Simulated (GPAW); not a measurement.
# AlAs with and without local fields

AlAs, cubic, space group F4̄3m (No. 216), with a = 5.661 Å. The run used PBE in GPAW, with local fields in the random-phase approximation (RPA), on a mesh of 13 × 13 × 13 k-points, with Lorentzian lines of 0.24 eV full width, widened afterwards by a Gaussian of 0.35 eV to dampen the ripples of the k-mesh.

An outer field makes the electrons answer unevenly within the cell, and that unevenness acts back on them. Leaving it out gives the dashed curve.

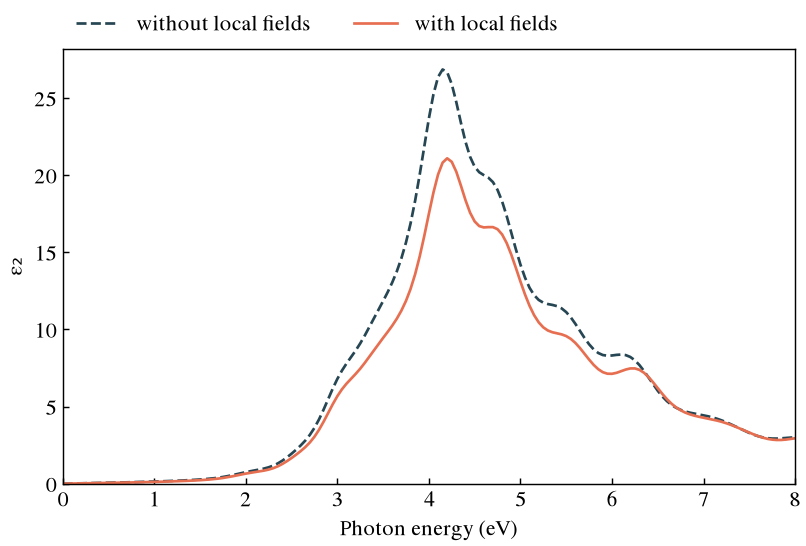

Local fields take the electrons' dielectric constant ε∞ from 9.81 to 8.55, a change of −12.9 %. Over the range shown they shrink the area under ε₂ by 15 %. The tallest peak of ε₂ stays near 4.2 eV while its height goes from 26.9 to 21.1.

Weak waves in the curves can still stem from the k-mesh. The attraction between electron and hole is left out; it would move strength to lower energies. The smallest gap of all, 1.46 eV on the mesh, is indirect; the weak absorption that sets in there needs phonons and is missing here. PBE as a rule gives too small gaps, so direct absorption probably starts at a higher energy in the real crystal.

Values given without a source come from calculations.

Measured cost of this study's runs, whether or not they are used above (GPAW, PBE, AlAs, 2 atoms, cutoff 550 eV), all on 1 thread of Arm Neoverse V2, shared host:

| run | k-mesh | local-field cutoff | wall time |
| --- | --- | --- | --- |
| SCF | 7×7×7 | – | 4.3 s |
| states at fixed density | 13×13×13 | – | 84 s |
| dielectric function | 13×13×13 | 70 eV | 7.5 s |

Each time is that of one step. Some steps read the files of earlier runs, which need not all be listed here.
